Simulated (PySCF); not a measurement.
# C₃H₄ (triplet): electronic structure in real space, part 2 of 3

For C₃H₄ (triplet), the scripts below see where an electron leaves and enters, measure its response to a uniform field and analyse its density (charges, bond critical points, surface potential).

PySCF 2.14.0; Gaussian basis, gas phase. The steps go on from the part before.

## Step 3: Response to an electric field (B3LYP/aug-cc-pvdz)

File input.py:

```python
import numpy as np
from pyscf import gto, scf, dft
from pyscf.scf import atom_ks, atom_hf
from scipy.linalg import block_diag

def solve(mol, dm0=None, hcore=None):
    mf = (dft.UKS if mol.spin else dft.RKS)(mol, xc='b3lyp')
    mf.grids.level = 3
    mf = mf.density_fit(auxbasis='def2-universal-jkfit')
    mf.conv_tol, mf.max_cycle = 1e-8, 80
    if hcore is not None:
        mf.get_hcore = lambda *args: hcore
    mf.kernel(dm0)
    if not mf.converged:
        mf = mf.newton().run(mf.mo_coeff, mf.mo_occ, max_cycle=30)
    assert mf.converged, 'SCF not converged'
    return mf

mol = gto.M(atom='''
C      1.29792    -0.11249     0.00000
C      0.07832     0.44474     0.00000
C     -1.12815    -0.23536     0.00000
H      1.70390    -1.09794     0.00000
H      0.02601     1.53046     0.00000
H     -2.06168     0.29610     0.00000
H     -1.15680    -1.30991     0.00000
''', basis='aug-cc-pvdz', charge=0, spin=2, verbose=4)
field = np.array([0.008, 0.0, 0.0])  # atomic units
mol.set_common_orig(mol.atom_charges() @ mol.atom_coords() / mol.atom_charges().sum())
mf = solve(mol)
out = dict(dm0=mf.make_rdm1(), d0=mf.dip_moment(unit='AU'), e0=mf.e_tot)
for name, sign in (('p', 1), ('m', -1)):
    h = mf.get_hcore() + sign * np.einsum('x,xij->ij', field, mol.intor('int1e_r'))
    mi = solve(mol, mf.make_rdm1(), h)
    out.update({'dm' + name: mi.make_rdm1(), 'd' + name: mi.dip_moment(unit='AU'), 'e' + name: mi.e_tot})
# spherically averaged free atoms, for the promolecule
atm = atom_ks.get_atm_nrks(mol, xc='b3lyp')
pro = block_diag(*[(atm[a[0]][2] * atm[a[0]][3]) @ atm[a[0]][2].T for a in mol._atom])
np.savez('result.npz', pro=pro, **out)
```

On the command line:

```sh
$ OMP_NUM_THREADS=1 python input.py
```

The program printed:

```text
[ENV] PYSCF_TMPDIR <dir>
[ENV] PYSCF_MAX_MEMORY 1375
[INPUT] verbose = 4
[INPUT] num. atoms = 7
[INPUT] num. electrons = 22
[INPUT] charge = 0
[INPUT] spin (= nelec alpha-beta = 2S) = 2
[INPUT] symmetry False subgroup None
[INPUT] Mole.unit = angstrom
[INPUT] Symbol           X                Y                Z      unit          X                Y                Z       unit  Magmom
[INPUT]  1 C      1.297920000000  -0.112490000000   0.000000000000 AA    2.452713331595  -0.212575291752   0.000000000000 Bohr   0.0
[INPUT]  2 C      0.078320000000   0.444740000000   0.000000000000 AA    0.148003350076   0.840436796639   0.000000000000 Bohr   0.0
[INPUT]  3 C     -1.128150000000  -0.235360000000   0.000000000000 AA   -2.131894527428  -0.444765940678   0.000000000000 Bohr   0.0
[INPUT]  4 H      1.703900000000  -1.097940000000   0.000000000000 AA    3.219904343646  -2.074805901205   0.000000000000 Bohr   0.0
[INPUT]  5 H      0.026010000000   1.530460000000   0.000000000000 AA    0.049151776500   2.892150244602   0.000000000000 Bohr   0.0
[INPUT]  6 H     -2.061680000000   0.296100000000   0.000000000000 AA   -3.896010556493   0.559547905484   0.000000000000 Bohr   0.0
[INPUT]  7 H     -1.156800000000  -1.309910000000   0.000000000000 AA   -2.186035180897  -2.475371147829   0.000000000000 Bohr   0.0

nuclear repulsion = 59.3606412317615
number of shells = 44
number of NR pGTOs = 149
number of NR cGTOs = 105
basis = aug-cc-pvdz
ecp = {}

******** <class 'pyscf.df.df_jk.DFUKS'> ********
method = DFUKS
initial guess = minao
damping factor = 0
level_shift factor = 0
DIIS = <class 'pyscf.scf.diis.CDIIS'>
diis_start_cycle = 1
diis_space = 8
diis_damp = 0
SCF conv_tol = 1e-08
SCF conv_tol_grad = None
SCF max_cycles = 80
direct_scf = False
number electrons alpha = 12  beta = 10
XC library pyscf.dft.libxc version 7.0.0
    S. Lehtola, C. Steigemann, M. J.T. Oliveira, and M. A.L. Marques.,  SoftwareX 7, 1–5 (2018)
XC functionals = b3lyp
    P. J. Stephens, F. J. Devlin, C. F. Chabalowski, and M. J. Frisch.,  J. Phys. Chem. 98, 11623 (1994)
radial grids:
    Treutler-Ahlrichs [JCP 102, 346 (1995); DOI:10.1063/1.469408] (M4) radial grids

becke partition: Becke, JCP 88, 2547 (1988); DOI:10.1063/1.454033
pruning grids: <function nwchem_prune at 0x74705217dee0>
grids dens level: 3
symmetrized grids: False
atomic radii adjust function: <function treutler_atomic_radii_adjust at 0x74705217e3e0>
small_rho_cutoff = 0
Set gradient conv threshold to 0.0001
tot grids = 81592
******** <class 'pyscf.df.df.DF'> ********
auxbasis = def2-universal-jkfit
init E= -116.792466394528
[... the frontier-level lines of each cycle are left out ...]


cycle= 1 E= -116.564477936126  delta_E= 0.228  |g|= 0.184  |ddm|= 4.33
cycle= 2 E= -116.55996230867  delta_E= 0.00452  |g|= 0.224  |ddm|= 1.01
cycle= 3 E= -116.588140771864  delta_E= -0.0282  |g|= 0.0484  |ddm|= 0.392
cycle= 4 E= -116.589487966571  delta_E= -0.00135  |g|= 0.0256  |ddm|= 0.126
cycle= 5 E= -116.590022856938  delta_E= -0.000535  |g|= 0.00773  |ddm|= 0.072
cycle= 6 E= -116.59006763326  delta_E= -4.48e-05  |g|= 0.0037  |ddm|= 0.023
cycle= 7 E= -116.590081903294  delta_E= -1.43e-05  |g|= 0.000729  |ddm|= 0.0158
cycle= 8 E= -116.590082511952  delta_E= -6.09e-07  |g|= 0.000168  |ddm|= 0.00342
cycle= 9 E= -116.590082547614  delta_E= -3.57e-08  |g|= 4.85e-05  |ddm|= 0.000737
cycle= 10 E= -116.590082549936  delta_E= -2.32e-09  |g|= 1.48e-05  |ddm|= 0.000166
Extra cycle  E= -116.590082550153  delta_E= -2.16e-10  |g|= 7.97e-06  |ddm|= 6.25e-05
converged SCF energy = -116.590082550153  <S^2> = 2.0352228  2S+1 = 3.0233907
Dipole moment(X, Y, Z, A.U.): -0.20905, -0.13574,  0.00000

******** <class 'pyscf.df.df_jk.DFUKS'> ********
method = DFUKS
initial guess = minao
damping factor = 0
level_shift factor = 0
DIIS = <class 'pyscf.scf.diis.CDIIS'>
diis_start_cycle = 1
diis_space = 8
diis_damp = 0
SCF conv_tol = 1e-08
SCF conv_tol_grad = None
SCF max_cycles = 80
direct_scf = False
number electrons alpha = 12  beta = 10
XC library pyscf.dft.libxc version 7.0.0
    S. Lehtola, C. Steigemann, M. J.T. Oliveira, and M. A.L. Marques.,  SoftwareX 7, 1–5 (2018)
XC functionals = b3lyp
    P. J. Stephens, F. J. Devlin, C. F. Chabalowski, and M. J. Frisch.,  J. Phys. Chem. 98, 11623 (1994)
radial grids:
    Treutler-Ahlrichs [JCP 102, 346 (1995); DOI:10.1063/1.469408] (M4) radial grids

becke partition: Becke, JCP 88, 2547 (1988); DOI:10.1063/1.454033
pruning grids: <function nwchem_prune at 0x74705217dee0>
grids dens level: 3
symmetrized grids: False
atomic radii adjust function: <function treutler_atomic_radii_adjust at 0x74705217e3e0>
small_rho_cutoff = 0
Overwritten attributes  get_hcore  of <class 'pyscf.df.df_jk.DFUKS'>
Set gradient conv threshold to 0.0001
tot grids = 81592
******** <class 'pyscf.df.df.DF'> ********
auxbasis = def2-universal-jkfit
init E= -116.588410153338
cycle= 1 E= -116.589109460024  delta_E= -0.000699  |g|= 0.0391  |ddm|= 0.206
cycle= 2 E= -116.587115115737  delta_E= 0.00199  |g|= 0.0704  |ddm|= 0.196
cycle= 3 E= -116.590186352075  delta_E= -0.00307  |g|= 0.0028  |ddm|= 0.109
cycle= 4 E= -116.59019199188  delta_E= -5.64e-06  |g|= 0.00092  |ddm|= 0.00916
cycle= 5 E= -116.590192558159  delta_E= -5.66e-07  |g|= 0.000254  |ddm|= 0.00251
cycle= 6 E= -116.590192643846  delta_E= -8.57e-08  |g|= 8.47e-05  |ddm|= 0.00121
cycle= 7 E= -116.590192653812  delta_E= -9.97e-09  |g|= 5.38e-05  |ddm|= 0.000323
Extra cycle  E= -116.59019265431  delta_E= -4.98e-10  |g|= 7.17e-05  |ddm|= 0.000186
converged SCF energy = -116.59019265431  <S^2> = 2.0343482  2S+1 = 3.0228121
Dipole moment(X, Y, Z, A.U.):  0.23698, -0.13720,  0.00000

******** <class 'pyscf.df.df_jk.DFUKS'> ********
method = DFUKS
initial guess = minao
damping factor = 0
level_shift factor = 0
DIIS = <class 'pyscf.scf.diis.CDIIS'>
diis_start_cycle = 1
diis_space = 8
diis_damp = 0
SCF conv_tol = 1e-08
SCF conv_tol_grad = None
SCF max_cycles = 80
direct_scf = False
number electrons alpha = 12  beta = 10
XC library pyscf.dft.libxc version 7.0.0
    S. Lehtola, C. Steigemann, M. J.T. Oliveira, and M. A.L. Marques.,  SoftwareX 7, 1–5 (2018)
XC functionals = b3lyp
    P. J. Stephens, F. J. Devlin, C. F. Chabalowski, and M. J. Frisch.,  J. Phys. Chem. 98, 11623 (1994)
radial grids:
    Treutler-Ahlrichs [JCP 102, 346 (1995); DOI:10.1063/1.469408] (M4) radial grids

becke partition: Becke, JCP 88, 2547 (1988); DOI:10.1063/1.454033
pruning grids: <function nwchem_prune at 0x74705217dee0>
grids dens level: 3
symmetrized grids: False
atomic radii adjust function: <function treutler_atomic_radii_adjust at 0x74705217e3e0>
small_rho_cutoff = 0
Set gradient conv threshold to 0.0001
tot grids = 81592
******** <class 'pyscf.df.df.DF'> ********
auxbasis = def2-universal-jkfit
init E= -116.591754946968
cycle= 1 E= -116.592452810131  delta_E= -0.000698  |g|= 0.0394  |ddm|= 0.206
cycle= 2 E= -116.590393086632  delta_E= 0.00206  |g|= 0.0713  |ddm|= 0.202
cycle= 3 E= -116.593539258156  delta_E= -0.00315  |g|= 0.00238  |ddm|= 0.113
cycle= 4 E= -116.593543900685  delta_E= -4.64e-06  |g|= 0.000669  |ddm|= 0.00716
cycle= 5 E= -116.593544221462  delta_E= -3.21e-07  |g|= 0.000272  |ddm|= 0.00235
cycle= 6 E= -116.593544305539  delta_E= -8.41e-08  |g|= 7.67e-05  |ddm|= 0.00115
cycle= 7 E= -116.593544314722  delta_E= -9.18e-09  |g|= 5.19e-05  |ddm|= 0.000317
Extra cycle  E= -116.593544315055  delta_E= -3.33e-10  |g|= 6.79e-05  |ddm|= 0.000164
converged SCF energy = -116.593544315055  <S^2> = 2.0349775  2S+1 = 3.0232284
Dipole moment(X, Y, Z, A.U.): -0.65767, -0.13401,  0.00000
Spherically averaged atomic KS for {'C', 'H'}

******** <class 'pyscf.scf.atom_ks.AtomSphAverageRKS'> ********
method = AtomSphAverageRKS
initial guess = vsap
damping factor = 0
level_shift factor = 0
diis_start_cycle = 1
diis_space = 12
SCF conv_tol = 1e-09
SCF conv_tol_grad = None
SCF max_cycles = 50
direct_scf = True
direct_scf_tol = 1e-13
XC library pyscf.dft.libxc version 7.0.0
    S. Lehtola, C. Steigemann, M. J.T. Oliveira, and M. A.L. Marques.,  SoftwareX 7, 1–5 (2018)
XC functionals = b3lyp
    P. J. Stephens, F. J. Devlin, C. F. Chabalowski, and M. J. Frisch.,  J. Phys. Chem. 98, 11623 (1994)
radial grids:
    Treutler-Ahlrichs [JCP 102, 346 (1995); DOI:10.1063/1.469408] (M4) radial grids

becke partition: Becke, JCP 88, 2547 (1988); DOI:10.1063/1.454033
pruning grids: <function nwchem_prune at 0x74705217dee0>
grids dens level: 3
symmetrized grids: False
atomic radii adjust function: <function treutler_atomic_radii_adjust at 0x74705217e3e0>
User specified grid scheme (100, 434)
small_rho_cutoff = 0
Set gradient conv threshold to 3.16228e-05
tot grids = 24752
init E= 21.6984399432791
cycle= 1 E= 21.6515297162201  delta_E= -0.0469  |g|=    0  |ddm|= 0.684
cycle= 2 E= 21.6385738916597  delta_E= -0.013  |g|=    0  |ddm|= 0.52
cycle= 3 E= 21.6145301945867  delta_E= -0.024  |g|=    0  |ddm|= 0.256
cycle= 4 E= 21.614315318842  delta_E= -0.000215  |g|=    0  |ddm|= 0.0583
cycle= 5 E= 21.6140372102149  delta_E= -0.000278  |g|=    0  |ddm|= 0.0291
cycle= 6 E= 21.6140338082235  delta_E= -3.4e-06  |g|=    0  |ddm|= 0.00724
cycle= 7 E= 21.6140295367863  delta_E= -4.27e-06  |g|=    0  |ddm|= 0.00362
cycle= 8 E= 21.6140294835677  delta_E= -5.32e-08  |g|=    0  |ddm|= 0.000905
cycle= 9 E= 21.6140294170169  delta_E= -6.66e-08  |g|=    0  |ddm|= 0.000452
cycle= 10 E= 21.6140294161851  delta_E= -8.32e-10  |g|=    0  |ddm|= 0.000113
Extra cycle  E= 21.6140294157172  delta_E= -4.68e-10  |g|=    0  |ddm|= 8.48e-05
Atomic HF for atom  C  converged. SCF energy = 21.6140294157172

******** <class 'pyscf.scf.atom_ks.AtomSphAverageRKS'> ********
method = AtomSphAverageRKS
initial guess = vsap
damping factor = 0
level_shift factor = 0
diis_start_cycle = 1
diis_space = 12
SCF conv_tol = 1e-09
SCF conv_tol_grad = None
SCF max_cycles = 50
direct_scf = True
direct_scf_tol = 1e-13
XC library pyscf.dft.libxc version 7.0.0
    S. Lehtola, C. Steigemann, M. J.T. Oliveira, and M. A.L. Marques.,  SoftwareX 7, 1–5 (2018)
XC functionals = b3lyp
    P. J. Stephens, F. J. Devlin, C. F. Chabalowski, and M. J. Frisch.,  J. Phys. Chem. 98, 11623 (1994)
radial grids:
    Treutler-Ahlrichs [JCP 102, 346 (1995); DOI:10.1063/1.469408] (M4) radial grids

becke partition: Becke, JCP 88, 2547 (1988); DOI:10.1063/1.454033
pruning grids: <function nwchem_prune at 0x74705217dee0>
grids dens level: 3
symmetrized grids: False
atomic radii adjust function: <function treutler_atomic_radii_adjust at 0x74705217e3e0>
User specified grid scheme (100, 434)
small_rho_cutoff = 0
Set gradient conv threshold to 3.16228e-05
tot grids = 26240
init E= 58.9342783015088
cycle= 1 E= 58.9139491316756  delta_E= -0.0203  |g|=    0  |ddm|= 0.316
cycle= 2 E= 58.9133945931048  delta_E= -0.000555  |g|=    0  |ddm|= 0.0506
cycle= 3 E= 58.9133807716875  delta_E= -1.38e-05  |g|=    0  |ddm|= 0.00795
cycle= 4 E= 58.9133804309775  delta_E= -3.41e-07  |g|=    0  |ddm|= 0.00124
cycle= 5 E= 58.9133804225709  delta_E= -8.41e-09  |g|=    0  |ddm|= 0.000196
cycle= 6 E= 58.9133804223635  delta_E= -2.07e-10  |g|=    0  |ddm|= 3.07e-05
Extra cycle  E= 58.9133804223584  delta_E= -5.12e-12  |g|=    0  |ddm|= 4.83e-06
Atomic HF for atom  H  converged. SCF energy = 58.9133804223584
```

Run time: 19 s. Hardware: 1 thread of Intel Xeon 6975P-C (Granite Rapids), shared host; peak memory 0.44 GiB.

## Step 4: What the saved matrices give

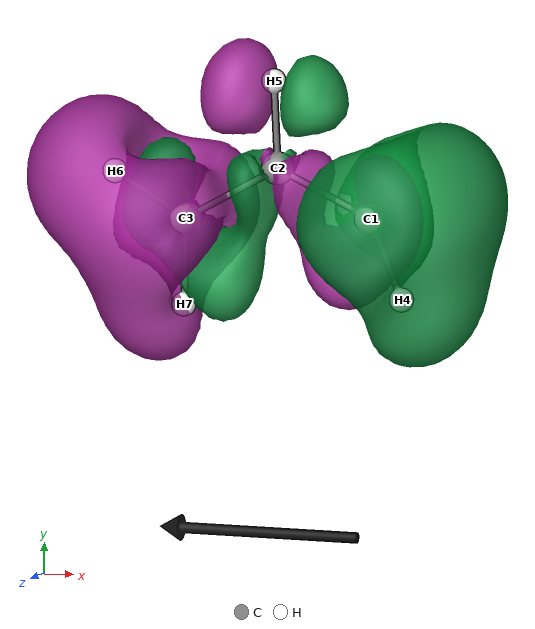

Change of the electron density in a uniform field of 0.41 V/Å along −x (arrow), surfaces at ±0.002 e/Å³ (green: gain, purple: loss).

What dipole is induced, and what polarisability does it imply?

The induced dipole is 1.14 D (along the field); α along this axis, from the fields in both directions, is 56 bohr³ (8.3 Å³).

[end of part 2 of 3]
